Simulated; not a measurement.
# The vacancy V_Br (site 1) in SrBr2 (Pnma) at charge −1, part 2 of 2

One charge state (−1) of a vacancy in SrBr2 (Pnma), run in a cell of 72 host atoms with 1 Br taken out.

Plane-wave PAW DFT, PBEsol; relaxation and single points of a defect supercell at fixed charge in a uniform background.

So far: Set-up; Geometry, PBEsol.

## Step 3: Single point on the relaxed structure

Level of this step: plane-wave PAW DFT, PBEsol; single point of a charged defect supercell on the structure relaxed with PBEsol; PAW set soft_1.

The relaxed structure is kept and the sampling changed to a 2×2×2 shifted mesh. This run also reports how far each state near the gap is spread, and the spin density at the nuclei.

The sampling is now a 2×2×2 shifted mesh.

qm1_M2.point/input.yaml

```yaml
crystal:
  checkpoint: "../qm1_M2.relax.run"
  host: checkpoint
total_charge: -1
basis:
  ecutwfc: 420
  xc_grid: 2
hamiltonian:
  xc: pbesol
  pseudopotentials: { kind: paw, paw: { folder: soft_1 }, xc_functional: pbe }
kpoints:
  mp_grid: { grid: [2, 2, 2], shift: [0.5, 0.5, 0.5] }
magnetization:
  spin_polarized: true
  initial_magnetization: 2
  spin_locking: { lock_magnetization: hard }
scf:
  occupations: { method: fermi_dirac, width: 0.01 }
  max_iter: 80
output:
  forces: true
  eigenvalues: true
  charged_corrections:
    epsilon: [3.26, 3.26, 3.29]
    static_epsilon: [6.43, 6.55, 6.35]
    defect_position: [0.624914, 0.416667, 0.440036]
  eigenstates: { localisation: true }
  populations: true
  efg: {}
checkpoint:
  read: "../qm1_M2.relax.run"
  write: "../qm1_M2.point.run"
  compress: false
  write_wavefunctions: false
  write_every: 100000
```

Started as:

```console
> dft run input.yaml --threads 4 --pin off --max-ram 15073MiB --backend cpu --events-out ev --progress --plain --runs-dir out
```

Numbers of over 12 decimals in the logs are rounded to 6 here.

Log:

```text
[...]
crystal.checkpoint: the structure is that of <dir>, a `relax` run, at its step 10: its result, under pbesol at a charge of -1 e; 71 atoms read, 0 with a starting moment; crystal.structure_sha256 for this input is
Sr: output.efg is read without spin–orbit coupling, which moves field gradients at and beside such atoms by some per cent and up to a factor of two; PAW files take it under magnetization.noncollinear and magnetization.spin_orbit
[...]
Crystal: 71 atoms, lattice volume = 2431.172 Å³
Basis set: ecut = 420 eV, 47533 PW (Γ), exchange–correlation on 160×192×216 points (8 copies of the dense FFT grid, shifted against one another)
Bands: 357, of which v1, the nominal top of the filled ones, is band 285 counted from 1 (284 counted from 0)
Symmetry: 1 space group operations
[...]
k-points: 4 of 8 (time reversal used)
[...]
Starting moments: Σ|m| = 2 μB on 71 of 71 sites; this step starts from the density that it was given
[...]
SCF iter   6: F=-212571.312019 eV  HF=-212571.312019 eV  |F-HF|=7.16e-9  |Δ(HF+E_count)|=   5.82e-8  Δρ=2.00e-7 (↑2.00e-7 ↓1.95e-7)  dr2=9.63e-9  dr2_m=5.71e-11  M=2.000 μB ∫|m|=2.028 μB  ethr=1.75e-11  ⟨swp⟩=12.6  Hψ=13830  notcnv=0
SCF 1 converged in 6 iterations: F = -212571.312019 eV  dr2 = 9.63e-9
[...]
SCF converged after 6 iterations
Stability checked in part: among states of this total moment the steps that led to this state did not find it unstable. No probe was made; neither looks for a lower state of another moment (fixed_total_moment; see scf.lower_state_search)
Magnetization: 2.0000 μB (286.0000 up, 284.0000 down)
Absolute magnetization: 2.0272 μB (∫|ρ↑−ρ↓|, with the PAW one-centre terms)
[...]
Per-site moments (μB) at R_I (Å): [(0.00104119, 1.252462), (0.00235093, 1.249814), (0.00114412, 1.253514), [... 68 left out ...]
Free energy (F): -212571.312019 eV
[...]
Internal energy: -212571.312019 eV  (E = F + TS)
E sigma→0 (E₀):  -212571.312019 eV
Entropy (-TS):   -0.000000 eV (-0.000 meV/atom)
Fermi energy:    7.257015 (↑ 7.444995, ↓ 4.937930) eV
[...]
--- Forces (eV/Å), atoms counted from 1 ---
  atom   1  Sr     0.00240866     0.00168065     0.00184923
  atom   2  Sr    -0.00359647    -0.00174353     0.00258894
  [... 1 atom left out ...]
  atom   4  Sr     0.00219909     0.01156059     0.00854488
  atom   5  Br    -0.00115374    -0.00252786    -0.00264111
  [... 5 atoms left out ...]
  atom  11  Br     0.00291500     0.00155728    -0.00001798
  [... 16 atoms left out ...]
  atom  28  Sr     0.00278837    -0.00590103     0.00787810
  atom  29  Br     0.00225519     0.00035865    -0.00283561
  atom  30  Br    -0.00810011     0.00250672    -0.00331568
  [... 3 atoms left out ...]
  atom  34  Br    -0.00151747     0.00074656     0.00134714
  [... 1 atom left out ...]
  atom  36  Sr    -0.00177298    -0.00342460    -0.01314471
  [... 4 atoms left out ...]
  atom  41  Br    -0.00362762     0.00238242     0.00156910
  [... 5 atoms left out ...]
  atom  47  Br    -0.00036439    -0.00097210     0.00067306
  [... 24 atoms left out ...]
  max |Σ_I F_I| component: 6.55e-5 eV/Å
--- PAW observables at the nuclei: V_zz in 10²¹ V/m², potentials from the cell's mean, atoms counted from 1 ---
  [... 6 lines on atoms farther from the defect left out ...]
  atom   4  Sr V_zz =    +2.052106   η = 0.7452   by run symmetry: allowed
            electrostatic potential = -5505.591773 V   contact ρ = 413725.029222 e/Å³   contact ρ_s (e/Å³): all electrons +2.989284, valence +2.971168
  atom   5  Br V_zz =    +2.973062   η = 0.5127   by run symmetry: allowed
[...]
atom  11  Br V_zz =    +4.724554   η = 0.7491   by run symmetry: allowed
[...]
atom  28  Sr V_zz =    +2.293723   η = 0.7116   by run symmetry: allowed
[...]
atom  29  Br V_zz =    +2.172143   η = 0.5981   by run symmetry: allowed
[...]
atom  30  Br V_zz =    +3.552871   η = 0.5557   by run symmetry: allowed
[...]
atom  34  Br V_zz =    +4.423403   η = 0.5459   by run symmetry: allowed
[...]
atom  36  Sr V_zz =    +2.538495   η = 0.5464   by run symmetry: allowed
[...]
atom  41  Br V_zz =    +2.602834   η = 0.4768   by run symmetry: allowed
[...]
atom  47  Br V_zz =    -4.591274   η = 0.2001   by run symmetry: allowed
[...]
F Makov-Payne    = n/a  (the rows are of the electrons' constant alone; dft place-levels tells what screens the charge)
[...]
--- Band table (eV; the first three rows and the last of 8) ---
[...]
[... further k-points left out ...]
--- Löwdin populations: 71 sites ---
  site symbol       q [e]    m [muB]
     0     Sr      8.4104     0.0011
     1     Sr      8.4112     0.0025
  [... 1 atom left out ...]
     3     Sr      8.5468     0.1919
     4     Br      7.6853     0.0044
  [... 5 atoms left out ...]
    10     Br      7.6840     0.0134
  [... 16 atoms left out ...]
    27     Sr      8.5408     0.2074
    28     Br      7.6839     0.0045
    29     Br      7.6841     0.0135
  [... 3 atoms left out ...]
    33     Br      7.6729     0.0182
  [... 1 atom left out ...]
    35     Sr      8.5515     0.2135
  [... 4 atoms left out ...]
    40     Br      7.6764     0.0049
  [... 5 atoms left out ...]
    46     Br      7.6755     0.0017
  [... 24 atoms left out ...]
  spilling = 0.011564 (of n_electrons = 570.000000)
```

Run time: 17 min. Hardware: 4 threads of Arm Neoverse V1, shared host; peak memory 14 GiB.

In the SCF lines HF is the Harris–Foulkes energy and dr2 the Hartree energy of the density residual, in eV; the loop may stop once dr2 is under the threshold and the program's other checks hold. Hψ counts applications of the Hamiltonian.

Under PBEsol at a 2×2×2 shifted mesh the largest force component on this structure is 0.01 eV/Å.

From eigenstates.tsv, first k-point; energies on the run's zero. The participation number counts the atoms that a state is spread over, of 71; bands count from 0.

```
spin  band  energy (eV)  occupation  participation  largest share on  share
down   278        2.540        1.00           28.8               Br9   0.09
down   279        2.547        1.00           30.9              Br45   0.08
down   280        2.570        1.00           20.8              Br22   0.14
down   281        2.587        1.00           19.2              Br56   0.15
down   282        2.624        1.00            7.6              Br33   0.33
down   283        2.649        1.00           19.2              Br56   0.17
down   284        7.221        0.00           12.3              Sr28   0.16
down   285        7.684        0.00           57.2              Sr28   0.04
down   286        7.753        0.00           55.9              Sr37   0.04
down   287        7.769        0.00           54.8              Sr38   0.04
down   288        7.832        0.00           51.8              Sr37   0.04
  up   280        2.566        1.00           20.5              Br22   0.13
  up   281        2.582        1.00           18.8              Br56   0.15
  up   282        2.621        1.00            7.7              Br33   0.33
  up   283        2.644        1.00           20.0              Br56   0.17
  up   284        6.217        1.00            5.7              Sr28   0.26
  up   285        7.280        1.00           11.0              Sr36   0.19
  up   286        7.617        0.00           53.7              Sr28   0.05
  up   287        7.705        0.00           40.2               Sr4   0.09
  up   288        7.759        0.00           55.5              Sr61   0.04
  up   289        7.778        0.00           50.4               Sr3   0.05
  up   290        7.830        0.00           46.3              Sr62   0.06
```

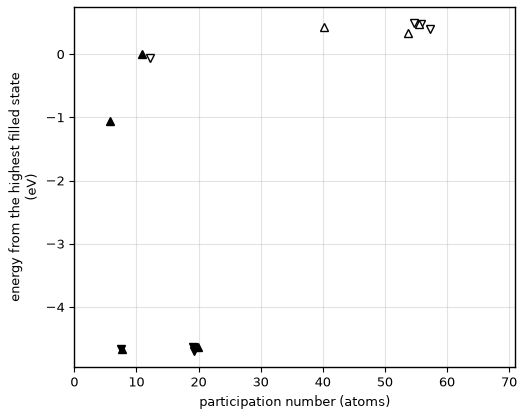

States next to the filling edge at the first k-point: energy against spread. Filled marks are occupied, open marks empty; triangles up and down are the spins.

Under PBEsol at the first k-point of a 2×2×2 shifted mesh, the highest filled state is spin up, spread over 11 of 71 atoms, and the lowest empty one, 0.06 eV below it, is spin down, spread over 12 of 71 atoms.

Löwdin populations of the atoms near the centre, and their excess over far atoms of the same element, which can also hold differences between inequivalent host sites (the log counts sites from 0):

```
atom  distance from the centre (Å)  electrons  excess
Sr28                          2.79      8.541   0.130
Sr36                          2.83      8.551   0.140
 Sr4                          2.97      8.547   0.136
Br11                          3.79      7.684   0.001
Br30                          3.83      7.684   0.001
Br41                          3.84      7.676  -0.007
Br34                          3.99      7.673  -0.010
Br29                          4.00      7.684   0.001
```

The largest moments in the atoms' spheres: Sr36 0.10, Sr28 0.10, Sr4 0.06, Sr60 0.05, Br34 0.02, Br11 0.01 μB.

Isotropic hyperfine couplings from the contact spin densities (Fermi contact term with core polarisation, no dipolar part), the largest:

```
atom  isotope  distance from the centre (Å)  contact spin density (e/Å³)  A (MHz)
Br34     79Br                          3.99                         1.00     83.6
Br11     79Br                          3.79                        0.935     77.8
Br47     79Br                          4.05                        0.741     61.7
Br30     79Br                          3.83                        0.633     52.7
Sr36     87Sr                          2.83                         3.57    -51.3
Br41     79Br                          3.84                        0.615     51.2
Sr28     87Sr                          2.79                         3.46    -49.9
Br56     79Br                          4.78                        0.554     46.1
 Sr4     87Sr                          2.97                         2.99    -43.0
Br45     79Br                          5.39                        0.305     25.4
```

From the caveats of place-levels on the PBEsol run of this state at a 2×2×2 shifted mesh, each cut to its opening words:

- charge −1 (2 μB): its displacements don't fall off away from the defect: farther atoms stand 0.028 Å off the host's places
- charge −1 (2 μB): its moments are held at its close (magnetization.spin_locking), by a field of 0.037 eV a Bohr magneton, and its energy and levels are of the state that this [...]

## Step 4: What came out

```yaml
charge: −1
total_moment: 2.00 μB, locked in the input
energy_over_the_lowest_state_of_this_charge_uncorrected: 0.47 eV
energy_gained_in_the_first_finished_relaxation_of_this_state_as_set_up: 0.41 eV, from the randomly displaced start
largest_displacement_from_the_ideal_sites: 0.30 Å
atoms_nearest_to_the_centre: Sr 2.79, Sr 2.83, Sr 2.97, Br 3.79, Br 3.83, Br 3.84 Å
highest_filled_state_at_the_first_k_point: spin up, spread over 11 of 71 atoms
lowest_empty_state_at_the_first_k_point: 0.06 eV below it, spin down, spread over 12 of 71 atoms
largest_contact_hyperfine_coupling: 84 MHz (79Br, Br34)
```

**Reading.** At charge −1 the cell relaxes by 0.41 eV from its start (a figure that depends in part on that start) in its first finished relaxation; after the last one (PBEsol) atoms stand up to 0.30 Å from the ideal sites; at the first k-point the highest filled state is spread over 11 of 71 atoms and the lowest empty one lies 0.06 eV below it. place-levels (PBEsol) holds charge −1 at 0 μB (lowest) and 2 μB (0.46 eV over the lowest), and puts (0/−1) at 4.45 eV above the valence top, with a gap of 4.42 eV. Another run of this charge, with another spin or start, lies 0.47 eV lower under PBEsol at a 2×2×2 shifted mesh, so this is not the ground state. The energy fell by 0.414 eV from the randomly displaced start; against the sites as typed, Sr36 ends farthest off, by 0.30 Å, once the mean shift is taken out. Keep in mind: PBEsol makes the gap too small and tends to spread out bound carriers.

[Logs are printed without paths, hosts, clocks, repeated set-up lines and the standing remarks that a program may print on its own settings, such as how far it seeks lower states.]

[Hosts, paths, dates, database ids (printed as entryN), source tags and the programs' standing remarks are cut or masked in the printed files.]

[A defect's name tells the site on which it was built; relaxed atoms can leave that site.]

[For some hosts the program warned that the k-mesh of the response run may be too coarse for force constants and the static dielectric constant; such warnings are not shown here.]
